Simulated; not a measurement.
# Single-point calculation of Nb₂O₅

System: Nb₂O₅ (C2, 7 atoms in the cell).
Method: DFT, PBEsol, plane waves, PAW, Ueff = 40 eV on Nb d, no spin polarisation.

The structure derives from a Materials Project entry. Some settings of this run were made unusual or wrong on purpose. Figures and captions count atoms from 1; the log counts them from 0 in places.

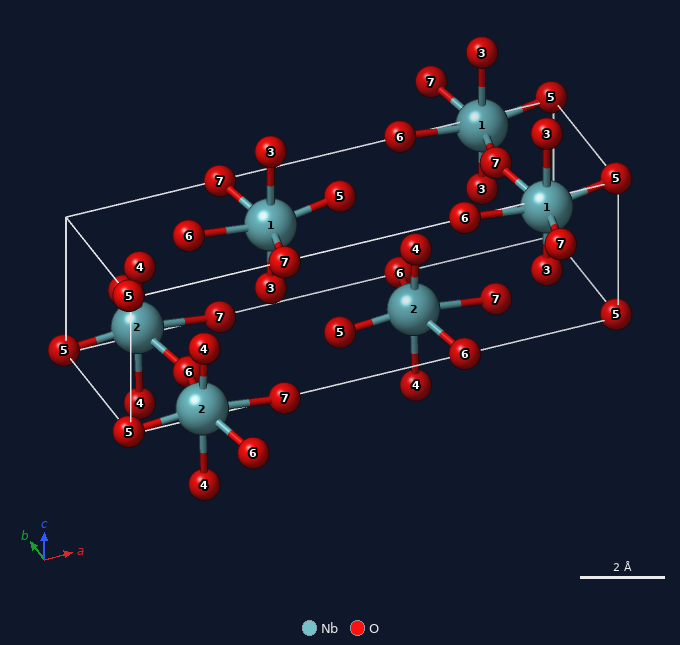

Figure 1. The structure (ball-and-stick view of the cell 2 times as large as that of the calculation, set on its symmetry axes, seen at an oblique angle; bonded neighbours outside the cell are drawn too; atoms are numbered from 1 in the order of the input).

**Outcome**

```json
{"quantity": "outcome", "value": "converged"}
{"quantity": "space group (tolerance 0.01 Å)", "value": "C2 (5)"}
{"quantity": "electrons treated", "value": "56"}
{"quantity": "free energy", "value": "−11738.8213 eV"}
{"quantity": "Fermi energy", "value": "10.928 eV"}
{"quantity": "gap on the k-point mesh", "value": "3.84 eV"}
{"quantity": "pressure", "value": "44.86 GPa"}
{"quantity": "largest force (length of the vector)", "value": "6.163 eV/Å"}
{"quantity": "hardware", "value": "2 threads of Intel Xeon @ 2.70GHz, 189 GiB of memory available, shared host"}
{"quantity": "wall time", "value": "50 s (CPU time 100 s)"}
{"quantity": "peak memory", "value": "0.91 GiB"}
```

**What went wrong**

The input was spoiled on purpose: an enormous or negative U (`hamiltonian.hubbard`). Such a U drives the occupations to unphysical values. The run converged all the same; its numbers are those of the faulty input and shouldn't be used.

**Input file**
```yaml
crystal:
  lattice:
    - [6.4340885832, -1.9102044668, 0.0101819151]
    - [6.4340885832, 1.9102044668, 0.0101819151]
    - [-0.0519054311, 0.0, 3.9579914089]
  atoms:
    - { symbol: Nb, position: [0.8524970921, 0.8542588689, 0.9376219976] }
    - { symbol: Nb, position: [0.1457411311, 0.1475029079, 0.0623780024] }
    - { symbol: O, position: [0.8691577484, 0.8331270052, 0.4867474222] }
    - { symbol: O, position: [0.1668729948, 0.1308422516, 0.5132525778] }
    - { symbol: O, position: [-0.0327190105, 0.0327190105, 0.0] }
    - { symbol: O, position: [0.6883046209, 0.6813856967, 0.0037574677] }
    - { symbol: O, position: [0.3186143033, 0.3116953791, 0.9962425323] }
basis:
  ecutwfc: 420
kpoints:
  mp_grid: { grid: [8, 8, 8] }
hamiltonian:
  xc: pbesol
  hubbard: { sites: [{ species: Nb, l: d, u_eff: 40.0 }] }
scf:
  occupations: { method: gaussian, width: 0.05 }
  max_iter: 100
output:
  forces: true
  eigenvalues: true
  stress: true
```

Command:
```bash
dft run input.yaml --threads 2 --pin off --max-ram 5120MiB --backend cpu --events-out ev --progress --plain --runs-dir out
```

**The program's output**
```
Nb: projections on atomic orbitals take those of the free atom [Ar 3d10] 4s2 4p6 4d4 5s1, of charge +0.00 (hamiltonian.pseudopotentials.projection_atoms); the dataset's partial waves leave at most 4.9e-6 of an orbital's norm unspanned inside its sphere
O: projections on atomic orbitals take those of the free atom [He] 2s2 2p4, of charge +0.00 (hamiltonian.pseudopotentials.projection_atoms); the dataset's partial waves leave at most 1.9e-8 of an orbital's norm unspanned inside its sphere
Engine: dft, x86_64-unknown-linux-gnu
Pseudopotentials: kind: paw
Pseudopotential: Nb, paw, valence charge 13, recommended cutoff 420 eV (normal), Nb.paw
Pseudopotential: O, paw, valence charge 6, recommended cutoff 420 eV (normal), O.paw
Functional definition: PBEsol
  exchange = pbesol_x
  correlation = pbesol_c
Crystal: 7 atoms, lattice volume = 97.293 Å³
Basis set: ecut = 420 eV, 1913 PW (Γ), exchange–correlation on 90×90×54 points (8 copies of the dense FFT grid, shifted against one another)
Bands: 35, of which v1, the nominal top of the filled ones, is band 28 counted from 1 (27 counted from 0)
Symmetry: 2 space group operations
Space group: C2 (ITA 5), of the structure as read, at distance tolerance 4.6e-5 Å
k-points: 150 of 512 (time reversal used)
Non-local potential: Nb, projectors of the file, l = 0: 3, l = 1: 2, l = 2: 2, l = 3: 1
Non-local potential: O, projectors of the file, l = 0: 2, l = 1: 2, l = 2: 1
PAW form: soft (Blöchl's): semilocal exchange-correlation on the pseudo side does not see the compensation charge
PAW frozen core: Nb, regenerated for the run's functional, and the local potential with it (the file was generated under x = pbe(κ = 0.804, μ = 0.2195149727645171), c = pbe(β = 0.06672455060314922))
PAW frozen core: O, regenerated for the run's functional, and the local potential with it (the file was generated under x = pbe(κ = 0.804, μ = 0.2195149727645171), c = pbe(β = 0.06672455060314922))
PAW one-centre angular grid: Nb, 590 points (default); XC on 64 Gauss nodes
PAW one-centre angular grid: O, 110 points (default); XC on 64 Gauss nodes
Initial density: superposition of atomic densities (chi_scale 0.1, normalization cell, long waves of neutral atoms under a Hubbard term (reshape's long-wave potential 0.03 eV rms, cloud 2.30 Å wide))
Initial wavefunctions: pseudopotential atomic-orbital guess
Functional: x = pbesol(κ = 0.804, μ = 0.12345679012345678), c = pbesol(β = 0.046)
SCF iter   1: F=—  HF=-11722.416579 eV  |F-HF|=—  |Δ(HF+E_count)|=         —  Δρ=1.54e-1  dr2=2.60e1  ethr=3.10e-3  ⟨swp⟩=6.3  Hψ=21621  notcnv=0
preconditioner: auto → Resta (q_TF=auto, 2.488 Å⁻¹)  ε∞=3.8  [insulator: Δε(μ)=6.614 eV  Ē_g=14.166 eV  σ=0.050 eV  W_gap=1.00  n_scr=26 (ndim 8)  ℏωp=23.8 eV  f_vac=0.091  D(μ)=0.00/eV (n_scr^D=0)  ε∞_Penn≈3.8]
SCF iter   2: F=—  HF=-11731.298126 eV  |F-HF|=—  |Δ(HF+E_count)|=    8.88e0  Δρ=7.44e-2  dr2=6.41e0  ethr=3.10e-3  ⟨swp⟩=4.1  Hψ=14606  notcnv=0  defer=305
SCF iter   3: F=—  HF=-11738.709139 eV  |F-HF|=—  |Δ(HF+E_count)|=    7.41e0  Δρ=2.91e-2  dr2=9.35e-1  ethr=3.10e-3  ⟨swp⟩=6.1  Hψ=19203  notcnv=0  defer=319
SCF iter   4: F=—  HF=-11738.736744 eV  |F-HF|=—  |Δ(HF+E_count)|=   2.76e-2  Δρ=1.27e-2  dr2=1.42e-1  ethr=1.67e-3  ⟨swp⟩=4.3  Hψ=13223  notcnv=0  defer=320
SCF iter   5: F=—  HF=-11738.777024 eV  |F-HF|=—  |Δ(HF+E_count)|=   4.03e-2  Δρ=4.04e-3  dr2=1.15e-2  ethr=2.54e-4  ⟨swp⟩=4.8  Hψ=12460  notcnv=0  defer=322
SCF iter   6: F=—  HF=-11738.789748 eV  |F-HF|=—  |Δ(HF+E_count)|=   1.27e-2  Δρ=2.73e-3  dr2=4.46e-3  ethr=2.05e-5  ⟨swp⟩=4.0  Hψ=13200  notcnv=0  defer=320
SCF iter   7: F=—  HF=-11738.805163 eV  |F-HF|=—  |Δ(HF+E_count)|=   1.54e-2  Δρ=2.54e-3  dr2=5.74e-3  ethr=7.96e-6  ⟨swp⟩=4.5  Hψ=14527  notcnv=0  defer=317
SCF iter   8: F=—  HF=-11738.817419 eV  |F-HF|=—  |Δ(HF+E_count)|=   1.23e-2  Δρ=2.23e-3  dr2=3.87e-3  ethr=7.96e-6  ⟨swp⟩=5.3  Hψ=16962  notcnv=0  defer=303
SCF iter   9: F=—  HF=-11738.820635 eV  |F-HF|=—  |Δ(HF+E_count)|=   3.22e-3  Δρ=1.03e-3  dr2=9.60e-4  ethr=6.91e-6  ⟨swp⟩=4.7  Hψ=15469  notcnv=0  defer=290
SCF iter  10: F=—  HF=-11738.821224 eV  |F-HF|=—  |Δ(HF+E_count)|=   5.89e-4  Δρ=3.43e-4  dr2=8.32e-5  ethr=1.71e-6  ⟨swp⟩=3.9  Hψ=14254  notcnv=0  defer=280
SCF iter  11: F=—  HF=-11738.821262 eV  |F-HF|=—  |Δ(HF+E_count)|=   3.71e-5  Δρ=8.92e-5  dr2=7.53e-6  ethr=1.49e-7  ⟨swp⟩=4.1  Hψ=13919  notcnv=0  defer=276
SCF iter  12: F=—  HF=-11738.821280 eV  |F-HF|=—  |Δ(HF+E_count)|=   1.84e-5  Δρ=2.69e-5  dr2=7.98e-7  ethr=1.34e-8  ⟨swp⟩=4.5  Hψ=14538  notcnv=0  defer=275
SCF iter  13: F=—  HF=-11738.821283 eV  |F-HF|=—  |Δ(HF+E_count)|=   2.84e-6  Δρ=1.31e-5  dr2=1.35e-7  ethr=1.43e-9  ⟨swp⟩=4.1  Hψ=12946  notcnv=0  defer=275
SCF iter  14: F=-11738.821283 eV  HF=-11738.821283 eV  |F-HF|=1.69e-8  |Δ(HF+E_count)|=   1.10e-7  Δρ=5.49e-6  dr2=2.35e-8  ethr=1.79e-10  ⟨swp⟩=20.1  Hψ=43081  notcnv=0
SCF 1 converged in 14 iterations: F = -11738.821283 eV  dr2 = 2.35e-8
  greatest PAW one-centre occupation: 0.999 electrons in one spin orbital (limit 2), on the Nb atom at site 1 (counted from 0), in its partial waves of l = 0
```

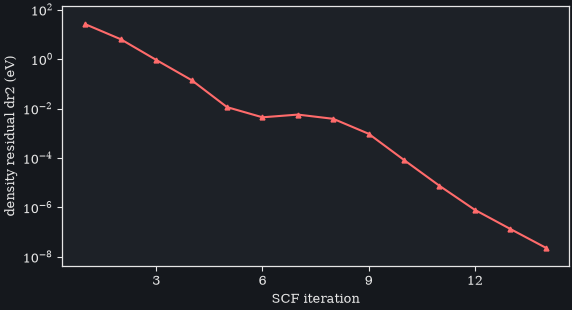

Figure 2. Convergence of the self-consistent field: density residual dr2 against the SCF iteration. The residual falls almost steadily, with no more than small rises.

```
SCF converged after 14 iterations
Free energy (F): -11738.821283 eV
Harris-Foulkes:  -11738.821283 eV  (|F-HF|=1.69e-8)
Internal energy: -11738.821283 eV  (E = F + TS)
E sigma→0 (E₀):  -11738.821283 eV
Fermi energy:    10.927950 eV
--- Per-component energies (eV) ---
  E_band       = -457.079740
  E_kinetic    = 1687.934683
  E_local      = -4659.565091  (includes V_loc(G=0)·N_el)
  E_nonlocal   = 455.446414
  E_hartree    = 1660.721725
  E_xc         = -717.469928
  E_vxc        = -897.077738  (∫ρ·V_xc dr)
  E_hubbard    = 35.770230  (on-site DFT+U / exact-exchange correction)
  E_vhub       = 25.769290  (the Hubbard potential's part of the band-sum identity)
  E_paw        = -6793.093684  (= ΣΔE_a)
  E_vpaw       = -391.040434  (= ΣTr[D̂ρ^β])
  E_aug_tail   = 0.013069  (compensation charges beyond the density's cutoff)
  E_ewald      = -3409.132558
  E_core_change = 0.553857  (= ΣΔE_core)
  E_smearing   = -0.000000  (= −TS)
  E_closure    = -0.000000  (closes the sum)
  Σ components = -11738.821283   (vs F -11738.821283, Δ=0.00e0)
--- Forces (eV/Å), atoms counted from 1 ---
  atom   1  Nb    -0.03892942    -0.58855541     5.54620373
  atom   2  Nb     0.03892942    -0.58855541    -5.54620373
  atom   3  O     -0.17034824    -0.13547000    -6.15884595
  atom   4  O      0.17034824    -0.13547000     6.15884595
  atom   5  O     -0.00000000     0.45485583     0.00000000
  atom   6  O      0.95583942     0.49663521    -0.20512744
  atom   7  O     -0.95583942     0.49663521     0.20512744
  max |Σ_I F_I| component: 7.54e-5 eV/Å
--- Stress (GPa, compression-positive) ---
       44.675045      -0.000000      -0.543026
       -0.000000      51.059016       0.000000
       -0.543025       0.000000      38.833462
  P = ⅓ Tr σ = 44.8558 GPa (448.558 kbar)
--- Band table (eV; the first three rows and the last of 150) ---
  k-point 0: bands = ["-53.9403", "-53.8651", "-29.7850", "-29.7299", "-29.6712", "-29.5973", "-29.4978", "-29.4830", "-9.8656", "-7.5007", "-7.0319", "-6.6922", "-6.5751", "3.6293", "4.3055", "4.3747", "5.1792", "5.8121", "6.1781", "6.2863", "7.0016", "7.2758", "7.3626", "7.6563", "7.7397", "7.7972", "8.1898", "8.2909", "12.8494", "13.7506", "14.9713", "17.1261", "17.8756", "18.6053", "19.3299"]
  k-point 1: bands = ["-53.9366", "-53.8709", "-29.7837", "-29.7295", "-29.6708", "-29.5969", "-29.5036", "-29.4880", "-9.8002", "-7.4843", "-7.0280", "-6.6874", "-6.5777", "3.6489", "4.3680", "4.3964", "4.8803", "5.7840", "5.8751", "6.1744", "6.9060", "6.9406", "7.4021", "7.6411", "7.8530", "7.8919", "8.2296", "8.3224", "13.0366", "14.3664", "15.6019", "17.2230", "17.3434", "18.6014", "19.2034"]
  k-point 2: bands = ["-53.9221", "-53.8825", "-29.7817", "-29.7287", "-29.6701", "-29.5959", "-29.5200", "-29.5027", "-9.6214", "-7.4428", "-7.0192", "-6.6949", "-6.6090", "3.6403", "4.2248", "4.4496", "4.4935", "4.7526", "5.9168", "6.0759", "6.5427", "6.7709", "7.3590", "7.6644", "8.0596", "8.2413", "8.3489", "8.4683", "13.5665", "15.2358", "16.6664", "16.8226", "17.4512", "18.5390", "19.0116"]
  k-point 149: bands = ["-53.9021", "-53.8915", "-29.7429", "-29.7315", "-29.6659", "-29.6345", "-29.5412", "-29.5282", "-9.1707", "-8.0248", "-6.8834", "-6.7323", "-6.5241", "3.4260", "3.4571", "4.4331", "4.6309", "4.8636", "5.2615", "6.0350", "6.2304", "6.6065", "7.3944", "7.6474", "8.3601", "8.3620", "8.5785", "9.0065", "13.9644", "15.8384", "16.0825", "17.1155", "17.3193", "18.2229", "19.1549"]
Occupation matrices written to [file]
```
